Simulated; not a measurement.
C₃H₁₀NNb: single-point calculation

C₃H₁₀NNb, SMILES [CH3][Nb]([CH3])([CH3])=[NH], computed with UKS wB97/cc-pVTZ-DK.

The geometry comes from this level: PBE0-D4/def2-TZVP.

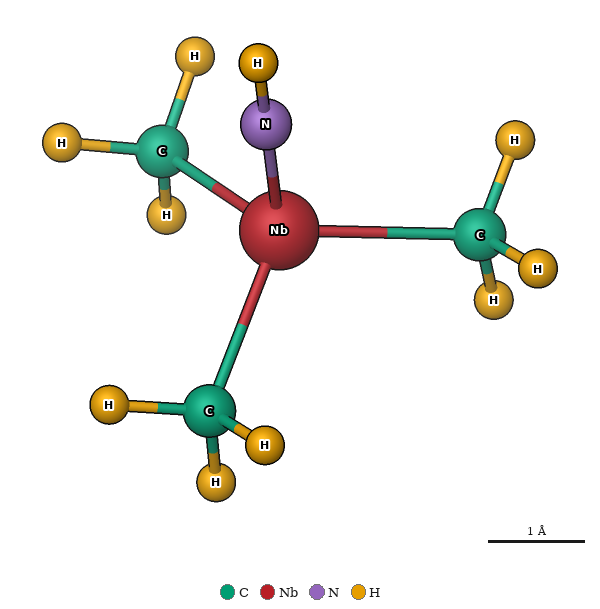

**Figure 1.** The input geometry (ball-and-stick view, seen at a tilt). Sticks mark near contacts. Bond lengths as drawn: C–H 1.09 to 1.10 Å, C–Nb 2.16 Å, H–N 1.01 Å and N–Nb 1.74 Å.

Input
```yaml
crystal:
  periodic: [false, false, false]
  atoms:
    - {symbol: C, position_ang: [-2.005381, 0.557101, 0.315288]}
    - {symbol: Nb, position_ang: [0.054570, 0.148889, -0.172086]}
    - {symbol: C, position_ang: [1.405939, 0.589966, 1.448677]}
    - {symbol: C, position_ang: [0.348929, -1.820342, -0.998623]}
    - {symbol: N, position_ang: [0.466554, 1.260077, -1.444508]}
    - {symbol: H, position_ang: [-2.664983, 0.393629, -0.543283]}
    - {symbol: H, position_ang: [-2.321550, -0.115516, 1.125562]}
    - {symbol: H, position_ang: [-2.148467, 1.589465, 0.650417]}
    - {symbol: H, position_ang: [1.291974, 1.619557, 1.803551]}
    - {symbol: H, position_ang: [1.193231, -0.088996, 2.287019]}
    - {symbol: H, position_ang: [2.452075, 0.455334, 1.154887]}
    - {symbol: H, position_ang: [0.093941, -2.570394, -0.236174]}
    - {symbol: H, position_ang: [1.388388, -1.980574, -1.303257]}
    - {symbol: H, position_ang: [-0.283132, -1.993444, -1.875578]}
    - {symbol: H, position_ang: [0.706012, 1.904449, -2.182691]}
basis:
  gaussian: {orbitals: cc-pVTZ-DK, nuclear_model: gaussian}
magnetization: {spin_polarized: true, initial_magnetization: 0}
hamiltonian: {xc: {name: wB97}}
```

Launch command:
```bash
dft run in.yaml --threads 4 --pin off --events-out ev --progress --plain --max-ram 11315MiB
```

The program's output
```
Functional definition: wB97
  name "wB97"
  cite "Chai & Head-Gordon, J. Chem. Phys. 128, 084106 (2008) doi:10.1063/1.2834918"
  cite "Becke, J. Chem. Phys. 107, 8554 (1997) doi:10.1063/1.475007"
  parameter omega = 0.4/bohr
  parameter cx1 = 1.13116
  parameter cx2 = -2.74915
  parameter cx3 = 12.0900
  parameter cx4 = -5.71642
  parameter css1 = -2.55352
  parameter css2 = 11.8926
  parameter css3 = -26.9452
  parameter css4 = 17.0927
  parameter cos1 = 3.99051
  parameter cos2 = -17.0066
  parameter cos3 = 1.07292
  parameter cos4 = 8.88211
  # The coefficients of nought are those of the uniform gas.
  exchange = spin_sum(e_x_unif_sr(omega)*poly(b97_u_x, 1, cx1, cx2, cx3, cx4)) + exact_x_lr(omega)
  correlation = spin_sum(e_c_pw_same_spin*poly(b97_u_same, 1, css1, css2, css3, css4))
      + integral(e_c_pw_opposite_spin*poly(b97_u_opposite, 1, cos1, cos2, cos3, cos4))
1827 factors; their error is unknown
578 factors; integrals over basis functions are off by at most 2.4e-5 eV
mean field evaluation 1: about -108693.9199 eV, gradient 5.6e1 eV
mean field evaluation 2: about -108673.4390 eV, gradient 9.7e1 eV
mean field evaluation 4: about -108706.5678 eV, gradient 3.1e0 eV
mean field evaluation 8: about -108706.6103 eV, gradient 9.5e-2 eV
mean field evaluation 16: about -108706.5792 eV, gradient 2.1e-4 eV
mean field -108706.57920024 eV, -3994.8931016430 hartree, gradient 5.6e-5 eV, S^2 0.000000; 0 other end points of the search recorded, 0 dependent functions left out
reference -108706.57918215 eV, -3994.8931009780 hartree; 38, 38 occupied and 299, 299 virtual orbitals, 1827 factors
Total energy: -108706.57918215 eV, -3994.8931009780 hartree
Relativity: scalar
```

Results in brief

- outcome: converged
- total energy: −108706.5792 eV
- SCF solution under orbital rotations: stable
- hardware: 4 threads of AMD EPYC, 31 GiB of memory available, shared host
- wall time: 23 s (CPU time 87 s)
- peak memory: 1.4 GiB
